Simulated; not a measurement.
# Relaxation around a Ta interstitial in LiTaO₃

A Ta interstitial in LiTaO₃, a crystal with space group R3c: charge state +2, in a supercell of 81 atoms whose total spin moment was set to 1 μB. The atoms were relaxed with PBEsol.

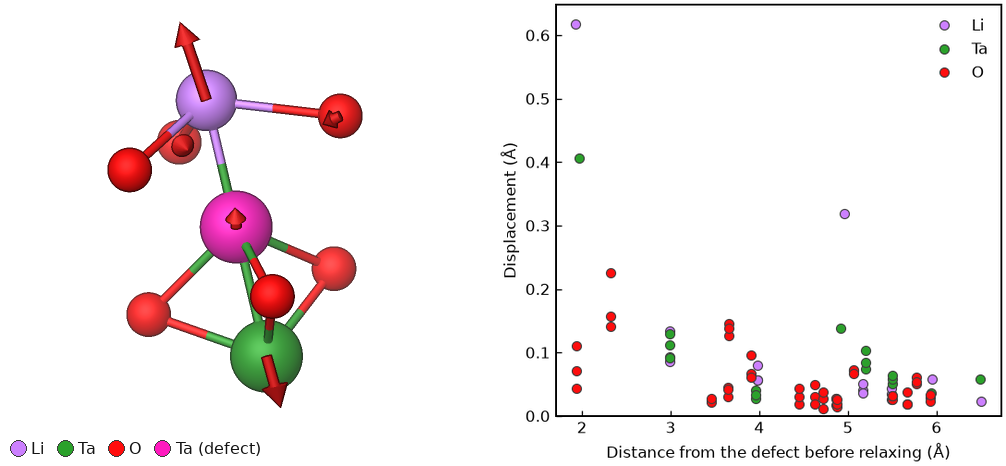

Left: the surroundings of the defect before relaxing, with arrows 2 times as long as the displacements. Right: how far each other atom moves.

The nearest neighbours of the Ta atom are one Li, three O and one Ta. Their distance from it grows from 1.94 to 2.22 Å on average. Three O from farther out come as near as that, 2.06–2.10 Å away. Ta itself leaves the site's centre by 0.17 Å. The largest displacement of another atom is 0.62 Å; beyond 5.1 Å, half the shortest distance between a defect and its periodic image, no atom moves by more than 0.11 Å.

Cost of the run (relaxation of atoms, PBEsol, spin-polarised, Li16Ta17O48, 81 atoms, charge +2, k-mesh 1×1×1, cutoff 420 eV): 5.9 min of wall time on 4 threads of Arm Neoverse V2, shared host.
